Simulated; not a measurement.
# Charge state −1 of I_O in SnO2 (P4_2/mnm)

Wanted: the geometry of I_O at charge −1 in SnO2 (P4_2/mnm), and the states that it brings. We take a cell of 72 host atoms with 1 O taken out and 1 I put in.

Program: an electronic-structure code. Level of theory: plane-wave PAW DFT, r2SCAN; relaxation and single points of a defect supercell at fixed charge in a uniform background. Results are calculated unless marked as measured.

## Step 1: The starting structure

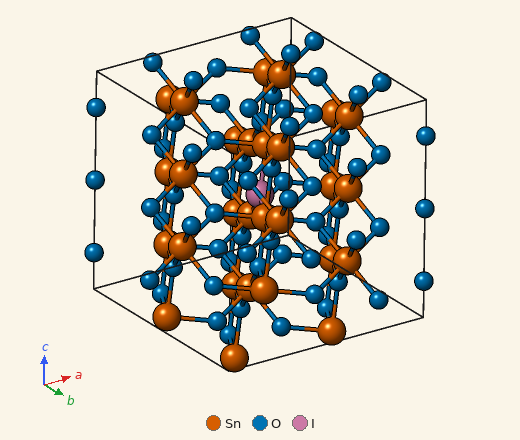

The cell as given, from a free direction (tin orange, oxygen blue, iodine pink). Bonds to atoms that aren't drawn are left out. Some periodic images of atoms are drawn too.

The cell holds 72 atoms: 24 Sn, 47 O and 1 I. Cell: a = 9.516 Å, b = 9.516 Å, c = 9.602 Å, α = 90.0°, β = 90.0°, γ = 90.0°. It derives from SnO2 (space group P4_2/mnm). Nearest the centre at fractional (0.403, 0.597, 0.500): I28 at 0.00 Å, Sn25 at 2.06 Å, Sn68 at 2.07 Å, Sn62 at 2.07 Å, O45 at 2.61 Å, O71 at 2.92 Å, O65 at 2.92 Å, O30 at 2.92 Å. The cell carries charge −1.

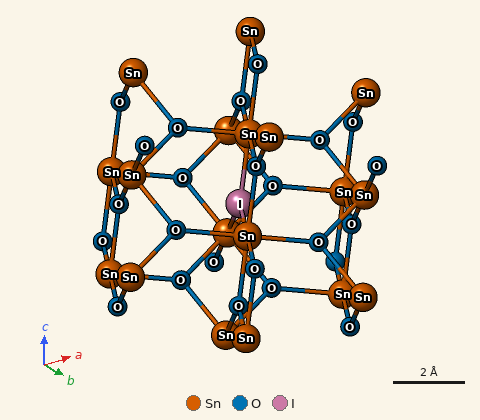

The atoms within 5 Å of the centre.

Structure file:

```xyz
72
Lattice="9.5155 0.0000 0.0000 0.0000 9.5155 0.0000 0.0000 0.0000 9.6020" Properties=species:S:1:pos:R:3 pbc="T T T"
Sn    2.3789    2.3789    1.6003
Sn    0.0000    0.0000    0.0000
O     0.9233    3.8345    1.6003
O     3.8345    0.9233    1.6003
O     1.4556    1.4556    0.0000
O     3.3022    3.3022    0.0000
Sn    2.3789    2.3789    4.8010
Sn    0.0000    0.0000    3.2007
O     0.9233    3.8345    4.8010
O     3.8345    0.9233    4.8010
O     1.4556    1.4556    3.2007
O     3.3022    3.3022    3.2007
Sn    2.3789    2.3789    8.0017
Sn    0.0000    0.0000    6.4014
O     0.9233    3.8345    8.0017
O     3.8345    0.9233    8.0017
O     1.4556    1.4556    6.4014
O     3.3022    3.3022    6.4014
Sn    2.3789    7.1366    1.6003
Sn    0.0000    4.7578    0.0000
O     0.9233    8.5922    1.6003
O     3.8345    5.6810    1.6003
O     1.4556    6.2134    0.0000
O     3.3022    8.0599    0.0000
Sn    2.3789    7.1366    4.8010
Sn    0.0000    4.7578    3.2007
O     0.9233    8.5922    4.8010
I     3.8345    5.6810    4.8010
O     1.4556    6.2134    3.2007
O     3.3022    8.0599    3.2007
Sn    2.3789    7.1366    8.0017
Sn    0.0000    4.7578    6.4014
O     0.9233    8.5922    8.0017
O     3.8345    5.6810    8.0017
O     1.4556    6.2134    6.4014
O     3.3022    8.0599    6.4014
Sn    7.1366    2.3789    1.6003
Sn    4.7578    0.0000    0.0000
O     5.6810    3.8345    1.6003
O     8.5922    0.9233    1.6003
O     6.2134    1.4556    0.0000
O     8.0599    3.3022    0.0000
Sn    7.1366    2.3789    4.8010
Sn    4.7578    0.0000    3.2007
O     5.6810    3.8345    4.8010
O     8.5922    0.9233    4.8010
O     6.2134    1.4556    3.2007
O     8.0599    3.3022    3.2007
Sn    7.1366    2.3789    8.0017
Sn    4.7578    0.0000    6.4014
O     5.6810    3.8345    8.0017
O     8.5922    0.9233    8.0017
O     6.2134    1.4556    6.4014
O     8.0599    3.3022    6.4014
Sn    7.1366    7.1366    1.6003
Sn    4.7578    4.7578    0.0000
O     5.6810    8.5922    1.6003
O     8.5922    5.6810    1.6003
O     6.2134    6.2134    0.0000
O     8.0599    8.0599    0.0000
Sn    7.1366    7.1366    4.8010
Sn    4.7578    4.7578    3.2007
O     5.6810    8.5922    4.8010
O     8.5922    5.6810    4.8010
O     6.2134    6.2134    3.2007
O     8.0599    8.0599    3.2007
Sn    7.1366    7.1366    8.0017
Sn    4.7578    4.7578    6.4014
O     5.6810    8.5922    8.0017
O     8.5922    5.6810    8.0017
O     6.2134    6.2134    6.4014
O     8.0599    8.0599    6.4014
```

Screening for the image-charge correction: ε∞ = (4.60, 4.60, 4.91), ε0 = (13.48, 13.48, 10.42), from a response run on this crystal (DFPT, PBEsol) at that run's own cell.

The cell's shortest repeat is 9.5 Å.

## Step 2: Relaxation, r2SCAN

Each atom starts 0.05 Å or so off its site in a random direction: a symmetric start keeps its symmetry, and would miss off-centre moves and Jahn–Teller distortions. Forces are taken at one point at (¼, ¼, ¼). The cell holds 1 electron more than the neutral one, with a uniform background that keeps it neutral on the whole.

Input file qm1.relax/input.yaml:

```yaml
crystal:
  lattice:
    - [4.75775154, 0.0, 0.0]
    - [0.0, 4.75775154, 0.0]
    - [0.0, 0.0, 3.20068146]
  atoms:
    - { symbol: Sn, position: [0.5, 0.5, 0.5] }
    - { symbol: Sn, position: [0.0, 0.0, 0.0] }
    - { symbol: O, position: [0.19405723, 0.80594277, 0.5] }
    - { symbol: O, position: [0.80594277, 0.19405723, 0.5] }
    - { symbol: O, position: [0.30594277, 0.30594277, 0.0] }
    - { symbol: O, position: [0.69405723, 0.69405723, 0.0] }
  supercell: [2, 2, 3]
  defects: [{ substitution: { at: 27, symbol: I } }]
total_charge: -1
basis:
  ecutwfc: 500
  xc_grid: 2
hamiltonian:
  xc: r2scan
  pseudopotentials: { kind: paw, paw: { folder: soft_1 } }
kpoints:
  mp_grid: { grid: [1, 1, 1], shift: [0.25, 0.25, 0.25] }
scf:
  occupations: { method: fixed }
  max_iter: 80
output:
  forces: true
  charged_corrections: { epsilon: [4.6, 4.6, 4.91], static_epsilon: [13.48, 13.48, 10.42] }
relax:
  f_tol: 0.02
  max_steps: 80
  random_displacement: { amplitude: 0.05, seed: 3026 }
checkpoint:
  write: "../qm1.relax.run"
  compress: false
  write_wavefunctions: true
  write_every: 100000
```

Started as:

```bash
$ dft run input.yaml --threads 4 --pin off --max-ram 15073MiB --backend cpu --events-out ev --progress --plain --runs-dir out
```

Numbers of over 12 decimals in the logs are rounded to 6 here.

The log of the run:

```text
[... repeated set-up lines and file paths are left out, and long positions are rounded to six places ...]
Engine: dft, aarch64-unknown-linux-gnu
Pseudopotentials: kind: paw
Pseudopotential: Sn, paw, valence charge 14, recommended cutoff 500 eV (meta_gga), soft_1/Sn.paw
Pseudopotential: O, paw, valence charge 6, recommended cutoff 500 eV (meta_gga), soft_1/O.paw
Pseudopotential: I, paw, valence charge 17, recommended cutoff 500 eV (meta_gga), soft_1/I.paw
Functional definition: r2SCAN
  parameter k0 = 0.174
  parameter k1 = 0.065
  parameter a1 = 4.9479
  exchange = r2scan_x(k0 = k0, k1 = k1, a1 = a1)
  correlation = r2scan_c
Crystal: 72 atoms, lattice volume = 869.415 Å³
Basis set: ecut = 500 eV, 22119 PW (Γ), exchange–correlation on 144×144×144 points (8 copies of the dense FFT grid, shifted against one another)
Bands: 390, of which v1, the nominal top of the filled ones, is band 318 counted from 1 (317 counted from 0)
Symmetry: 1 space group operations
k-points: 1
Non-local potential: Sn, projectors of the file, l = 0: 2, l = 1: 2, l = 2: 2, l = 3: 1
Non-local potential: O, projectors of the file, l = 0: 2, l = 1: 2, l = 2: 1
Non-local potential: I, projectors of the file, l = 0: 2, l = 1: 2, l = 2: 2, l = 3: 1
PAW form: soft (Blöchl's): semilocal exchange-correlation on the pseudo side does not see the compensation charge
PAW frozen core: Sn, regenerated for the run's functional (the file was generated under x = pbe(κ = 0.804, μ = 0.219515), c = pbe(β = 0.066725))
PAW frozen core: O, regenerated for the run's functional (the file was generated under x = pbe(κ = 0.804, μ = 0.219515), c = pbe(β = 0.066725))
PAW frozen core: I, regenerated for the run's functional (the file was generated under x = pbe(κ = 0.804, μ = 0.219515), c = pbe(β = 0.066725))
PAW one-centre angular grid: Sn, 590 points (default); XC on 160 Gauss nodes
PAW one-centre angular grid: O, 302 points (default); XC on 160 Gauss nodes
PAW one-centre angular grid: I, 590 points (default); XC on 160 Gauss nodes
Initial density: superposition of atomic densities (chi_scale 0.1, normalization cell, long waves kept (reshape's long-wave potential 0.28 eV rms))
Initial wavefunctions: pseudopotential atomic-orbital guess
Functional: x = r2scan, c = r2scan; τ floored in thin density (d = 2e-4 eV/Å³)
SCF iter   1: F=—  HF=-179158.560582 eV  |F-HF|=—  |Δ(HF+E_count)|=         —  Δρ=8.01e-2  dr2=4.56e1  dr2_τ=6.28e0  ethr=3.10e-3  ⟨swp⟩=5.0  Hψ=1483  notcnv=0  defer=69
preconditioner: auto → Resta (q_TF=auto, 2.590 Å⁻¹)  ε∞=3.2  [insulator: Δε(μ)=1.423 eV  Ē_g=21.099 eV  n_scr=250 (ndim 8)  ℏωp=31.5 eV  f_vac=0.000  ε∞_Penn≈3.2]
SCF iter   2: F=—  HF=-179154.986919 eV  |F-HF|=—  |Δ(HF+E_count)|=    3.57e0  Δρ=3.94e-2  dr2=7.35e0  dr2_τ=7.50e-1  ethr=3.10e-3  ⟨swp⟩=3.0  Hψ=624  notcnv=0  defer=69
SCF iter   3: F=—  HF=-179156.518051 eV  |F-HF|=—  |Δ(HF+E_count)|=    1.53e0  Δρ=1.30e-2  dr2=1.16e0  dr2_τ=8.95e-2  ethr=1.16e-3  ⟨swp⟩=2.0  Hψ=633  notcnv=0  defer=69
SCF iter   4: F=—  HF=-179156.636132 eV  |F-HF|=—  |Δ(HF+E_count)|=   1.18e-1  Δρ=2.94e-3  dr2=4.10e-2  dr2_τ=5.94e-3  ethr=1.82e-4  ⟨swp⟩=4.0  Hψ=516  notcnv=0  defer=70
SCF iter   5: F=—  HF=-179156.648148 eV  |F-HF|=—  |Δ(HF+E_count)|=   1.20e-2  Δρ=1.09e-3  dr2=7.43e-3  dr2_τ=9.45e-4  ethr=6.45e-6  ⟨swp⟩=3.0  Hψ=686  notcnv=0  defer=70
SCF iter   6: F=—  HF=-179156.648953 eV  |F-HF|=—  |Δ(HF+E_count)|=   8.05e-4  Δρ=3.95e-4  dr2=9.10e-4  dr2_τ=1.09e-4  ethr=1.17e-6  ⟨swp⟩=2.0  Hψ=582  notcnv=0  defer=70
SCF iter   7: F=—  HF=-179156.649121 eV  |F-HF|=—  |Δ(HF+E_count)|=   1.69e-4  Δρ=8.53e-5  dr2=5.00e-5  dr2_τ=3.55e-6  ethr=1.43e-7  ⟨swp⟩=3.0  Hψ=683  notcnv=0  defer=70
SCF iter   8: F=—  HF=-179156.649140 eV  |F-HF|=—  |Δ(HF+E_count)|=   1.86e-5  Δρ=5.22e-5  dr2=1.91e-5  dr2_τ=2.08e-6  ethr=1.57e-9  ⟨swp⟩=6.0  Hψ=1511  notcnv=0
SCF iter   9: F=-179156.649136 eV  HF=-179156.649136 eV  |F-HF|=2.53e-8  |Δ(HF+E_count)|=   3.52e-6  Δρ=7.48e-6  dr2=4.06e-7  dr2_τ=3.56e-8  ethr=1.57e-9  ⟨swp⟩=5.0  Hψ=1169  notcnv=0
SCF 1 converged in 9 iterations: F = -179156.649136 eV  dr2 = 4.06e-7
  greatest PAW one-centre occupation: 1.000 electrons in one spin orbital (limit 2), on the I atom at site 27 (counted from 0), in its partial waves of l = 2
relax step   1: F+E_penalty+E_count = -179156.64913629 eV  Δ(F+E_penalty+E_count) = +0.000e0 eV  max|allowed force component| = 1.836e1 eV/Å  Δτ_max = 0.0000 Å  (9 SCF iters, dr2 threshold 1.00e-5 eV, accepted)
[... the SCF cycles and remarks between the steps are left out from here to the last step ...]
relax step   2: F+E_penalty+E_count = -179164.88114559 eV  Δ(F+E_penalty+E_count) = -8.232e0 eV  max|allowed force component| = 7.614e0 eV/Å  Δτ_max = 0.1950 Å  (6 SCF iters, dr2 threshold 1.00e-4 eV, accepted)
relax step   3: F+E_penalty+E_count = -179169.38233344 eV  Δ(F+E_penalty+E_count) = -4.501e0 eV  max|allowed force component| = 2.586e0 eV/Å  Δτ_max = 0.1981 Å  (6 SCF iters, dr2 threshold 1.00e-4 eV, accepted)
relax step   4: F+E_penalty+E_count = -179170.91027736 eV  Δ(F+E_penalty+E_count) = -1.528e0 eV  max|allowed force component| = 4.652e-1 eV/Å  Δτ_max = 0.1882 Å  (7 SCF iters, dr2 threshold 1.00e-4 eV, accepted)
relax step   5: F+E_penalty+E_count = -179171.01901411 eV  Δ(F+E_penalty+E_count) = -1.087e-1 eV  max|allowed force component| = 3.489e-1 eV/Å  Δτ_max = 0.2000 Å  (6 SCF iters, dr2 threshold 1.35e-5 eV, accepted)
relax step   6: F+E_penalty+E_count = -179171.09912291 eV  Δ(F+E_penalty+E_count) = -8.011e-2 eV  max|allowed force component| = 3.920e-1 eV/Å  Δτ_max = 0.2000 Å  (7 SCF iters, dr2 threshold 7.61e-6 eV, accepted)
relax step   7: F+E_penalty+E_count = -179171.12543587 eV  Δ(F+E_penalty+E_count) = -2.631e-2 eV  max|allowed force component| = 6.527e-1 eV/Å  Δτ_max = 0.1961 Å  (5 SCF iters, dr2 threshold 8.65e-5 eV, accepted)
relax step   8: F+E_penalty+E_count = -179171.15312505 eV  Δ(F+E_penalty+E_count) = -2.769e-2 eV  max|allowed force component| = 1.699e-1 eV/Å  Δτ_max = 0.0676 Å  (5 SCF iters, dr2 threshold 1.00e-4 eV, accepted)
relax step   9: F+E_penalty+E_count = -179171.14564785 eV  Δ(F+E_penalty+E_count) = +7.477e-3 eV  max|allowed force component| = 2.093e-1 eV/Å  Δτ_max = 0.1395 Å  (8 SCF iters, dr2 threshold 1.96e-6 eV, rejected (line search))
relax step  10: F+E_penalty+E_count = -179171.16402958 eV  Δ(F+E_penalty+E_count) = -1.090e-2 eV  max|allowed force component| = 5.970e-2 eV/Å  Δτ_max = 0.0681 Å  (9 SCF iters, accepted)
relax step  11: F+E_penalty+E_count = -179171.16567837 eV  Δ(F+E_penalty+E_count) = -1.649e-3 eV  max|allowed force component| = 2.009e-2 eV/Å  Δτ_max = 0.0189 Å  (7 SCF iters, accepted)
SCF iter   1: F=—  HF=-179171.164062 eV  |F-HF|=—  |Δ(HF+E_count)|=         —  Δρ=3.76e-4  dr2=5.44e-4  dr2_τ=6.48e-3  ethr=6.39e-7  ⟨swp⟩=5.0  Hψ=877  notcnv=0  defer=70
SCF iter   2: F=—  HF=-179171.164548 eV  |F-HF|=—  |Δ(HF+E_count)|=   4.86e-4  Δρ=1.83e-4  dr2=1.36e-4  dr2_τ=9.33e-6  ethr=8.56e-8  ⟨swp⟩=3.0  Hψ=740  notcnv=0  defer=70
SCF iter   3: F=—  HF=-179171.164585 eV  |F-HF|=—  |Δ(HF+E_count)|=   3.65e-5  Δρ=4.95e-5  dr2=1.30e-5  dr2_τ=2.21e-6  ethr=2.14e-8  ⟨swp⟩=2.0  Hψ=636  notcnv=0  defer=70
SCF iter   4: F=—  HF=-179171.165645 eV  |F-HF|=—  |Δ(HF+E_count)|=   1.06e-3  Δρ=2.61e-5  dr2=4.65e-6  dr2_τ=5.64e-7  ethr=2.05e-9  ⟨swp⟩=2.0  Hψ=632  notcnv=0  defer=70
SCF iter   5: F=—  HF=-179171.165645 eV  |F-HF|=—  |Δ(HF+E_count)|=   4.29e-7  Δρ=6.74e-6  dr2=3.27e-7  dr2_τ=3.75e-8  ethr=7.32e-10  ⟨swp⟩=3.0  Hψ=510  notcnv=0  defer=70
SCF iter   6: F=-179171.165645 eV  HF=-179171.165645 eV  |F-HF|=7.68e-9  |Δ(HF+E_count)|=   6.31e-8  Δρ=1.93e-6  dr2=2.21e-8  dr2_τ=2.76e-9  ethr=1.57e-11  ⟨swp⟩=5.0  Hψ=1315  notcnv=0
SCF 12 converged in 6 iterations: F = -179171.165645 eV  dr2 = 2.21e-8
relax step  12: F+E_penalty+E_count = -179171.16564478 eV  Δ(F+E_penalty+E_count) = +3.359e-5 eV  max|allowed force component| = 1.563e-2 eV/Å  Δτ_max = 0.0041 Å  (6 SCF iters, accepted)
NSCF: frozen V_eff on 1 k-points
the band table was solved once a step of the walk had ended and its energy, with any forces and stress, was formed, with the checks that follow a solve (1666 applications of the Hamiltonian). They found nothing against the state; [...]
iter 1 solved again at ethr=3.44e-12 eV; its pass at ethr=3.10e-3 eV (dr2=2.19e-8 eV) is discarded
SCF iter   1: F=—  HF=-179171.165645 eV  |F-HF|=—  |Δ(HF+E_count)|=         —  Δρ=1.93e-6  dr2=2.21e-8  dr2_τ=2.76e-9  ethr=3.44e-12  ⟨swp⟩=3.0  Hψ=1397  notcnv=0
SCF iter   2: F=-179171.165645 eV  HF=-179171.165645 eV  |F-HF|=5.06e-9  |Δ(HF+E_count)|=   9.55e-9  Δρ=9.88e-7  dr2=5.84e-9  dr2_τ=5.20e-10  ethr=3.44e-12  ⟨swp⟩=4.0  Hψ=858  notcnv=0
SCF 13 converged in 2 iterations: F = -179171.165645 eV  dr2 = 5.84e-9
NSCF: frozen V_eff on 1 k-points
the band table was solved once a step of the walk had ended and its energy, with any forces and stress, was formed, with the checks that follow a solve (1229 applications of the Hamiltonian). They found nothing against the state; [...]
SCF converged after 2 iterations
Free energy (F): -179171.165645 eV
Harris-Foulkes:  -179171.165645 eV  (|F-HF|=5.06e-9)
Internal energy: -179171.165645 eV  (E = F + TS)
E sigma→0 (E₀):  -179171.165645 eV
Fermi energy:    12.260288 eV
--- Per-component energies (eV) ---
  E_band       = -1970.805124
  E_kinetic    = 12306.605837
  E_local      = -39022.588267  (includes V_loc(G=0)·N_el)
  E_nonlocal   = 6050.110221
  E_hartree    = 17933.419219
  E_xc         = -6215.837170
  E_vxc        = -6970.664353  (∫ρ·V_xc dr)
  E_paw        = -118157.993945  (= ΣΔE_a)
  E_vpaw       = -10636.559356  (= ΣTr[D̂ρ^β])
  E_aug_tail   = 0.014304  (compensation charges beyond the density's cutoff)
  E_vtau       = 435.438208  (kinetic-family band-sum trace: ∫τ·v_τ [+ j·A + Jᵃ·Aᵃ] dr)
  E_ewald      = -52081.115410
  E_core_change = 16.219566  (= ΣΔE_core)
  E_smearing   = -0.000000  (= −TS)
  E_closure    = 0.000000  (closes the sum)
  E_deformation_potential = -18.074369  (in the stress; not in F)
  Σ components = -179171.165645   (vs F -179171.165645, Δ=0.00e0)
--- Forces (eV/Å), atoms counted from 1 ---
  atom   1  Sn    -0.00158838    -0.00143941     0.00012819
  atom   2  Sn    -0.00002638     0.00109448    -0.00098182
  [... 22 atoms left out ...]
  atom  25  Sn     0.00023232    -0.00049055     0.00087075
  [... 2 atoms left out ...]
  atom  28  I      0.00024299     0.00096131    -0.00037525
  atom  29  O     -0.00139281     0.00106392    -0.00271410
  [... 5 atoms left out ...]
  atom  35  O     -0.00307852    -0.00062599    -0.01150589
  atom  36  O      0.00061699     0.00233904    -0.00807130
  [... 8 atoms left out ...]
  atom  45  O      0.00107711     0.00115826     0.00631546
  [... 16 atoms left out ...]
  atom  62  Sn     0.00156269    -0.00311914    -0.00112958
  [... 2 atoms left out ...]
  atom  65  O     -0.00049768    -0.00297755     0.00030491
  [... 2 atoms left out ...]
  atom  68  Sn    -0.00061178    -0.00100721    -0.00394310
  [... 2 atoms left out ...]
  atom  71  O     -0.00321028    -0.00436557    -0.00333266
  [... 1 atom left out ...]
  max |Σ_I F_I| component: 5.11e-4 eV/Å
--- Charged-cell corrections in eV (Makov–Payne, q = -1.000 e, ε = [13.480, 13.480, 10.420]) ---
  F (periodic)     = -179171.165645  (uncorrected; the corrections below are reported, never added to it)
  E_corr1          = +0.171879  (monopole, q²α_M/2ε̄L, of the cell on which ε is isotropic)
  F Makov-Payne    = -179170.993765  (F + E_corr1; no measured alignment; for a localised charge, not one spread in a band: unchecked)
  no potential alignment in this run, which stands beside a crystal: run the host's input off dft write-host-input, and read the two finished runs by dft place-levels (neither reads a slab, a wire or a sheet, whose cell leaves a vacuum)
--- Band table (eV) ---
  k-point 0: bands = ["-35.7350", "-35.7222", "-35.6306", "-35.5438", [... 382 left out ...] "21.1773", "21.2105", "21.2506", "21.3088"]
--- Relaxed structure (12 steps of the walk, 11 accepted, 0 SCFs on fresh bases) ---
  F+E_penalty+E_count = -179171.16564478 eV   max|allowed force component| = 1.563e-2 eV/Å
  atoms:
    - { symbol: Sn, position: [0.251891, 0.247914, 0.165782] }
    - { symbol: Sn, position: [0.005683, -0.004317, 0.000117] }
    [... 22 atoms left out ...]
    - { symbol: Sn, position: [0.233504, 0.807349, 0.500792] }
    [... 2 atoms left out ...]
    - { symbol: I, position: [0.347773, 0.567844, 0.499835] }
    - { symbol: O, position: [0.135779, 0.674302, 0.333527] }
    [... 5 atoms left out ...]
    - { symbol: O, position: [0.136091, 0.674376, 0.666548] }
    - { symbol: O, position: [0.345554, 0.857948, 0.673040] }
    [... 8 atoms left out ...]
    - { symbol: O, position: [0.609419, 0.402439, 0.500120] }
    [... 16 atoms left out ...]
    - { symbol: Sn, position: [0.528374, 0.477996, 0.315962] }
    [... 2 atoms left out ...]
    - { symbol: O, position: [0.656232, 0.649210, 0.331569] }
    [... 2 atoms left out ...]
    - { symbol: Sn, position: [0.527948, 0.477964, 0.684002] }
    [... 2 atoms left out ...]
    - { symbol: O, position: [0.655747, 0.649334, 0.668037] }
    [... 1 atom left out ...]
```

The job ended after 6.3 min (4 threads of Arm Neoverse V1, shared host; peak memory 2.8 GiB).

The steps of the relaxation:

| step | energy less that of the first step (eV) | largest force component (eV/Å) |
| --- | --- | --- |
| 1 | 0.0000 | 18.3595 |
| 2 | -8.2320 | 7.6141 |
| 3 | -12.7332 | 2.5857 |
| 4 | -14.2611 | 0.4652 |
| 5 | -14.3699 | 0.3489 |
| 6 | -14.4500 | 0.3920 |
| 7 | -14.4763 | 0.6527 |
| 8 | -14.5040 | 0.1699 |
| 9 | -14.4965 | 0.2093 |
| 10 | -14.5149 | 0.0597 |
| 11 | -14.5165 | 0.0201 |
| 12 | -14.5165 | 0.0156 |

Relaxation step 9 was tried and not accepted.

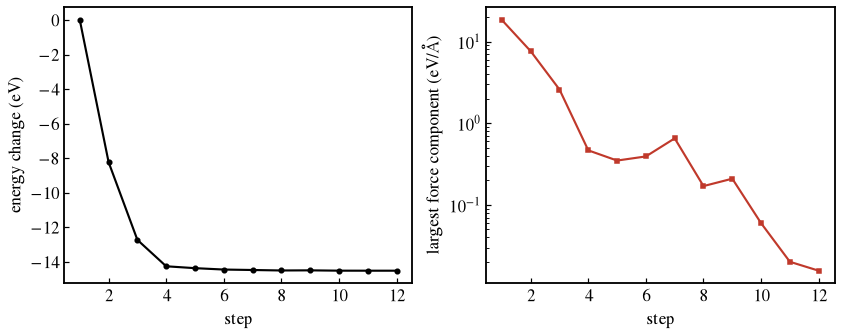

Energy and largest force along the relaxation.

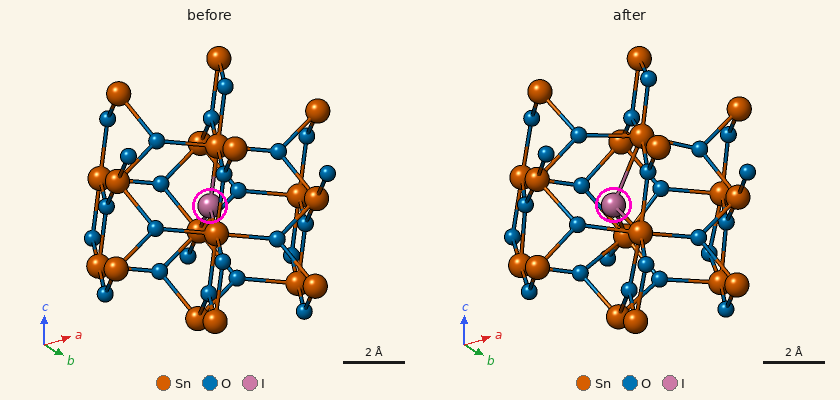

Before and after: the atoms that start within 5 Å of the centre. I28, which moves most, is ringed if it is among them.

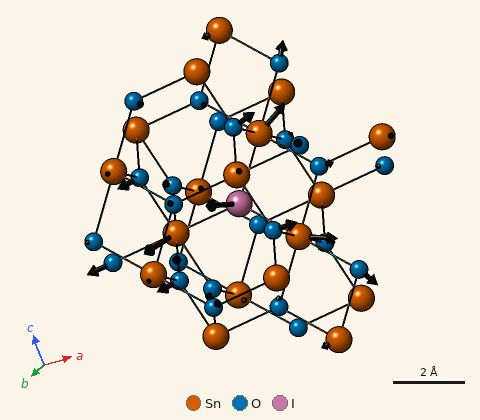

Displacements in the relaxation from the typed sites near the centre, exaggerated, the mean shift taken out; the longest in the cell stands for 0.60 Å.

The atoms that moved most (Å, from the sites as typed, ahead of the random displacement, the mean shift of all atoms taken out):

| atom | dx | dy | dz | length |
| --- | --- | --- | --- | --- |
| I28 | -0.527 | -0.281 | -0.003 | 0.597 |
| Sn25 | -0.158 | 0.543 | 0.006 | 0.565 |
| Sn62 | 0.269 | -0.212 | -0.168 | 0.382 |
| Sn68 | 0.265 | -0.213 | 0.165 | 0.377 |
| O27 | -0.210 | 0.209 | 0.000 | 0.296 |
| O12 | 0.172 | -0.205 | -0.035 | 0.270 |
| O18 | 0.172 | -0.204 | 0.039 | 0.269 |
| O29 | -0.165 | 0.200 | 0.000 | 0.259 |

The largest force component ends at 0.0156 eV/Å, within the tolerance of 0.02 eV/Å. The energy fell by 14.52 eV, counted from the randomly displaced start.

Neighbours of I28 at the end:

| atom | distance (Å) |
| --- | --- |
| Sn25 | 2.525 |
| Sn68 | 2.607 |
| Sn62 | 2.608 |
| O29 | 2.765 |
| O35 | 2.765 |
| O12 | 2.828 |
| O18 | 2.833 |
| O9 | 2.927 |
| O45 | 2.945 |

[end of part 1 of 2]

[Logs are printed without paths, hosts, clocks, repeated set-up lines and the standing remarks that a program may print on its own settings, such as how far it seeks lower states.]

[Hosts, paths, dates, database ids (printed as entryN), source tags and the programs' standing remarks are cut or masked in the printed files.]

[A defect's name tells the site on which it was built; relaxed atoms can leave that site.]

[For some hosts the program warned that the k-mesh of the response run may be too coarse for force constants and the static dielectric constant; such warnings are not shown here.]
